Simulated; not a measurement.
# Single-point calculation, with input and output: BeS

System: BeS (F-43m, 2 atoms in the cell).
Method: DFT, PBE, plane waves, PAW, no spin polarisation.

The structure derives from an entry of the Crystallography Open Database. The geometry comes from this level: r2SCAN. It belongs to a series of runs on one base structure; here: basis.ecutrho_ratio = 12.

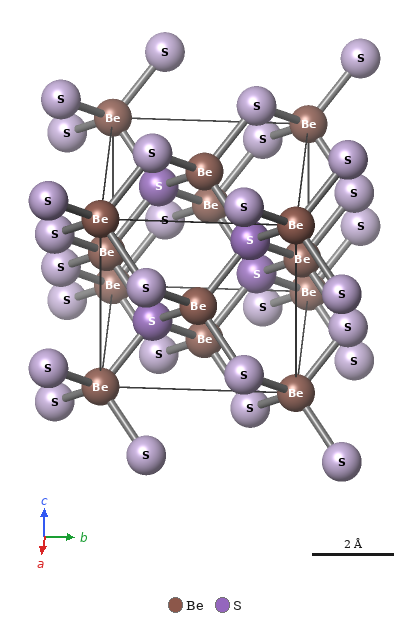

*The structure (ball-and-stick view of the cell 4 times as large as that of the calculation, set on its symmetry axes, seen at an oblique angle; neighbours outside the cell are drawn fainter). An atom can appear more than once, as a periodic image.*

Near neighbours in the periodic cell (some may lie outside the picture): Be has 4 S at 2.11 Å; S has 4 Be at 2.11 Å.

### The input
```yaml
crystal:
  lattice:
    - [0.0, 2.4343066366, 2.4343066366]
    - [2.4343066366, 0.0, 2.4343066366]
    - [2.4343066366, 2.4343066366, 0.0]
  atoms:
    - { symbol: Be, position: [0.0, 0.0, 0.0] }
    - { symbol: S, position: [0.25, 0.25, 0.25] }
kpoints:
  mp_grid: { grid: [6, 6, 6] }
hamiltonian:
  xc: pbe
scf:
  occupations: { method: fixed }
  n_extra_bands: 4
  max_iter: 96
output:
  forces: true
  stress: true
  eigenvalues: true
basis:
  ecutrho_ratio: 12
```

Run on 4 threads of Arm Neoverse V1, 112 GiB of memory available, shared host.

Launch command:
```bash
dft run input.yaml --threads 4 --pin off --max-ram 3686MiB --backend cpu --events-out ev --progress --plain --runs-dir out
```

### Log
```
scf.n_extra_bands = 4 over 4 filled bands (N_el = 8.0): the run solves 8 bands
Engine: dft, aarch64-unknown-linux-gnu
Pseudopotentials: kind: paw
Pseudopotential: Be, paw, valence charge 2, recommended cutoff 420 eV (normal), Be.paw
Pseudopotential: S, paw, valence charge 6, recommended cutoff 420 eV (normal), S.paw
Functional definition: PBE
  parameter kappa = 0.804
  parameter beta = 0.06672455060314922
  exchange = pbe_x(kappa = kappa, mu = beta*pi^2/3)
  correlation = pbe_c(beta = beta)
Crystal: 2 atoms, lattice volume = 28.851 Å³
Basis set: ecut = 420 eV, 537 PW (Γ), exchange–correlation on 80×80×80 points (8 copies of the dense FFT grid, shifted against one another)
Bands: 8, of which v1, the nominal top of the filled ones, is band 4 counted from 1 (3 counted from 0)
Symmetry: 24 space group operations
Space group: F-43m (ITA 216), of the structure as read, at distance tolerance 3.1e-5 Å
k-points: 16 of 216 (time reversal used)
Non-local potential: Be, projectors of the file, l = 0: 2, l = 1: 2, l = 2: 1
Non-local potential: S, projectors of the file, l = 0: 2, l = 1: 2, l = 2: 2
PAW form: soft (Blöchl's): semilocal exchange-correlation on the pseudo side does not see the compensation charge
PAW one-centre angular grid: Be, 110 points (default); XC on 64 Gauss nodes
PAW one-centre angular grid: S, 110 points (default); XC on 64 Gauss nodes
Initial density: superposition of atomic densities (neutral atoms: chi_scale 0, normalization atom), corrected by the library's trained network
Initial wavefunctions: pseudopotential atomic-orbital guess
Functional: x = pbe(κ = 0.804, μ = 0.2195149727645171), c = pbe(β = 0.06672455060314922)
SCF iter   1: F=—  HF=-996.963021 eV  |F-HF|=—  |Δ(HF+E_count)|=         —  Δρ=6.91e-4  dr2=1.22e-4  ethr=1.77e-3  ⟨swp⟩=4.4  Hψ=924  notcnv=0  defer=21
preconditioner: auto → none  [insulator: Δε(μ)=3.135 eV  Ē_g=12.724 eV  n_scr=0 (ndim 8)  ℏωp=19.6 eV  f_vac=0.000  ε∞_Penn≈3.4]
SCF iter   2: F=—  HF=-996.962634 eV  |F-HF|=—  |Δ(HF+E_count)|=   3.87e-4  Δρ=4.41e-4  dr2=4.83e-5  ethr=1.52e-6  ⟨swp⟩=2.1  Hψ=353  notcnv=0  defer=28
SCF iter   3: F=—  HF=-996.962653 eV  |F-HF|=—  |Δ(HF+E_count)|=   1.89e-5  Δρ=1.72e-4  dr2=3.20e-6  ethr=6.04e-7  ⟨swp⟩=2.3  Hψ=194  notcnv=0  defer=19
SCF iter   4: F=—  HF=-996.962684 eV  |F-HF|=—  |Δ(HF+E_count)|=   3.11e-5  Δρ=5.05e-5  dr2=4.79e-7  ethr=4.00e-8  ⟨swp⟩=2.2  Hψ=190  notcnv=0  defer=23
iter 5 did not close the SCF: its close was put off for the readings that it lacked (scf_convergence_deferred on its scf_iter line)
SCF iter   5: F=-996.962687 eV  HF=-996.962687 eV  |F-HF|=1.31e-8  |Δ(HF+E_count)|=   3.02e-6  Δρ=1.29e-5  dr2=5.52e-8  ethr=5.98e-9  ⟨swp⟩=2.5  Hψ=186  notcnv=0  defer=24
SCF iter   6: F=-996.962687 eV  HF=-996.962687 eV  |F-HF|=1.94e-10  |Δ(HF+E_count)|=   7.26e-9  Δρ=1.15e-6  dr2=4.31e-10  ethr=6.90e-10  ⟨swp⟩=4.8  Hψ=780  notcnv=0
SCF 1 converged in 6 iterations: F = -996.962687 eV  dr2 = 4.31e-10
  greatest PAW one-centre occupation: 0.848 electrons in one spin orbital (limit 2), on the S atom at site 1 (counted from 0), in its partial waves of l = 0
SCF converged after 6 iterations
Free energy (F): -996.962687 eV
Harris-Foulkes:  -996.962687 eV  (|F-HF|=1.94e-10)
Internal energy: -996.962687 eV  (E = F + TS)
E sigma→0 (E₀):  -996.962687 eV
Fermi energy:    5.210153 eV
--- Per-component energies (eV) ---
  E_band       = 0.774721
  E_kinetic    = 128.016954
  E_local      = -116.958303  (includes V_loc(G=0)·N_el)
  E_nonlocal   = 32.735123
  E_hartree    = 36.033520
  E_xc         = -117.193059
  E_vxc        = -108.680611  (∫ρ·V_xc dr)
  E_paw        = -659.926605  (= ΣΔE_a)
  E_vpaw       = -6.405359  (= ΣTr[D̂ρ^β])
  E_aug_tail   = 0.000000  (compensation charges beyond the density's cutoff)
  E_ewald      = -299.670319
  E_smearing   = -0.000000  (= −TS)
  E_closure    = 0.000000  (closes the sum)
  Σ components = -996.962687   (vs F -996.962687, Δ=0.00e0)
--- Forces (eV/Å), atoms counted from 1 ---
  atom   1  Be     0.00000000    -0.00000000     0.00000000
  atom   2  S      0.00000000    -0.00000000     0.00000000
  max |Σ_I F_I| component: 3.46e-16 eV/Å
--- Stress (GPa, compression-positive) ---
        0.470755      -0.000000       0.000000
       -0.000000       0.470755       0.000000
       -0.000000       0.000000       0.470755
  P = ⅓ Tr σ = 0.4708 GPa (4.708 kbar)
--- Band table (eV; the first three rows and the last of 16) ---
  k-point 0: bands = ["-8.4049", "5.2102", "5.2102", "5.2102", "10.8655", "10.8655", "10.8655", "11.0003"]
  k-point 1: bands = ["-8.0992", "3.3424", "4.8898", "4.8898", "10.7594", "11.4209", "11.4209", "12.9868"]
  k-point 2: bands = ["-7.3384", "0.7050", "4.3939", "4.3939", "10.6776", "11.8438", "11.8438", "15.5271"]
  k-point 15: bands = ["-6.2551", "0.6646", "1.8420", "2.0707", "10.3533", "11.8470", "15.1584", "15.5818"]
```

### Key numbers

| quantity | value |
| --- | --- |
| outcome | converged |
| space group (tolerance 0.01 Å) | F-43m (216) |
| electrons treated | 8 |
| free energy | −996.9627 eV |
| Fermi energy | 5.210 eV |
| gap on the k-point mesh | 3.13 eV |
| pressure | 0.47 GPa |
| largest force (length of the vector) | under 0.001 eV/Å |
| peak memory | 0.3 GiB |

Settings chosen away from the usual ones: basis.ecutrho_ratio = 12.

The run behind this (2 atoms in its input) took 0.39 s on 4 threads of Arm Neoverse V1. The machine was shared, and the program was a development build.
